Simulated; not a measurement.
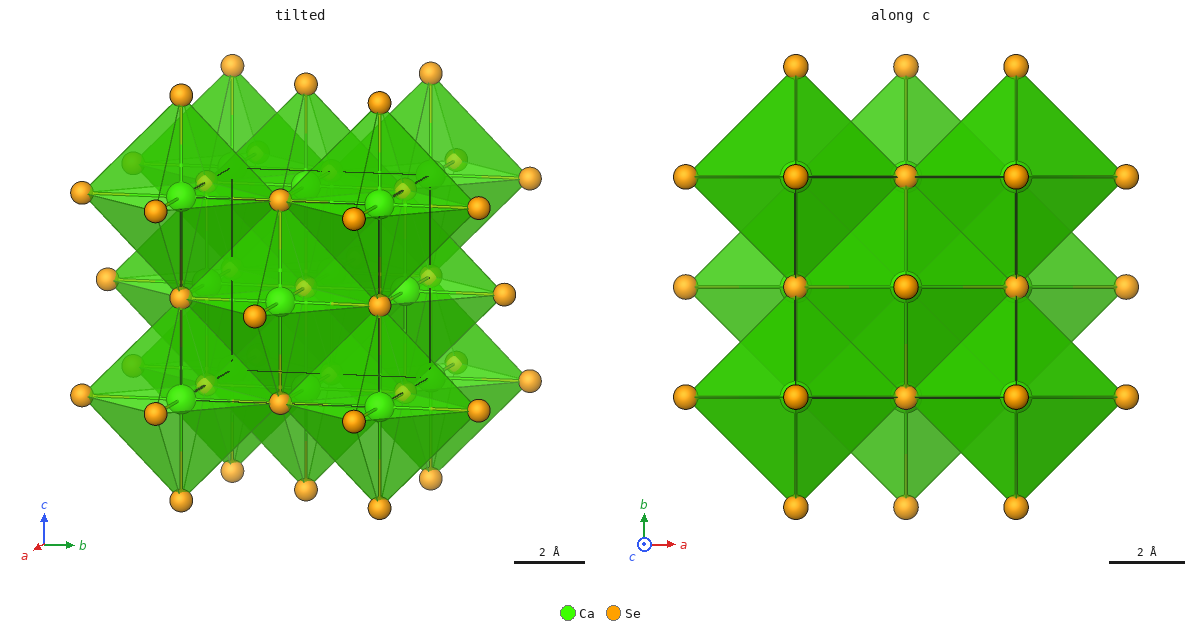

This polyhedral model is shown slightly off an axis and along the c axis. The wireframe shows the conventional unit cell. A few atoms beyond the faces are included.

CaSe, rock salt (NaCl type), space group Fm-3m (No. 225), a = 5.935 Å, b = 5.935 Å, c = 5.935 Å, α = 90.00°, β = 90.00°, γ = 90.00°. The model was built from a structure as deposited in the Crystallography Open Database. Earlier steps of the study, as a rule a relaxation of our own, may have changed the cell and positions, so they can lie some per cent off the listed ones. The program was used for an electronic-structure calculation on it.

This one geometry was computed with an electronic-structure code (DFT, plane waves, PAW) at three levels of theory: HSE06, PBE and PBEsol. It was relaxed beforehand with r2SCAN.

### Which level gives the highest pressure at this volume, and what does that say about its equilibrium volume?

Highest: HSE06 (0.3 GPa) and PBE (0.6 GPa), which points to the largest equilibrium volume. Lowest, with the smallest volume: PBEsol (-1.6 GPa). Levels within 0.5 GPa of each other can't be told apart.

### How does the band gap change with the level of theory?

PBEsol: a gap of 1.96 eV, indirect; PBE: a gap of 2.06 eV, indirect; HSE06: a gap of 3.00 eV, indirect.

### Collect the results in a table.

| level | cutoff (eV) | k-mesh of the run's cell | gap (eV) | pressure (GPa) |
| --- | --- | --- | --- | --- |
| HSE06 | 420 | 4×4×4 | 3.00 | 0.3 |
| PBE | 420 | 6×6×6 | 2.06 | 0.6 |
| PBEsol | 420 | 6×6×6 | 1.96 | -1.6 |

Gaps are taken on the k-mesh or band path of each run.

Wall time of the runs with 2 atoms in the input: PBEsol single point, 0.6 s on 4 threads of Arm Neoverse V1; PBE single point, 0.72 s on 4 threads of Arm Neoverse N1; HSE06 single point, 6.3 s on 4 threads of Arm Neoverse V1. Launch command: `dft run input.yaml --threads 4 --pin off --max-ram 3686MiB --backend cpu --events-out ev --progress --plain --runs-dir out`. Each time covers all that its run computed. The hosts were shared, and the program was a development build.
